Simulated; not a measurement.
# CaC₂: zone-centre modes as displacements

CaC₂, tetragonal, space group I4/mmm (No. 139), a = 3.756 Å and c = 6.273 Å. The arrows show how the atoms move in two of the vibrations at the zone centre; half a period later all arrows turn round. Modes computed with LDA by linear response.

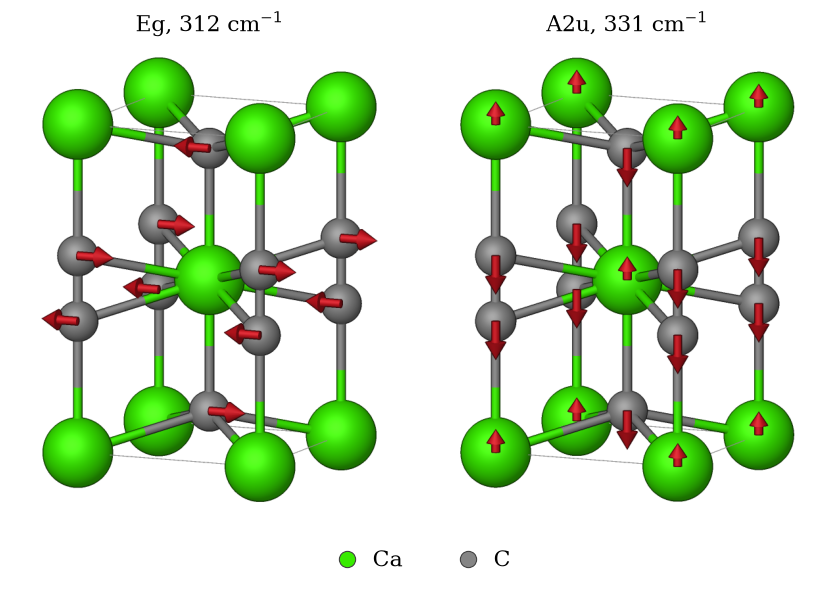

The Eg mode at 312 cm⁻¹ is twofold, so the motion can also point elsewhere; in it the Ca atom stays at rest and the C atoms move. It is seen in Raman scattering. The A2u mode at 331 cm⁻¹: C has 63 % of the kinetic energy. It absorbs infrared light. For polar vibrations these are the transverse frequencies; the longitudinal partner, which the crystal's own electric field lifts, lies higher.

Whether CaC₂ takes this structure at room conditions isn't tested here.

Run time: 2.5 min on 8 threads of Arm Neoverse V2, shared host (DFPT phonons and Raman tensors, LDA, CaC2, 3 atoms, k-mesh 8×8×8, cutoff 1006.8 eV).
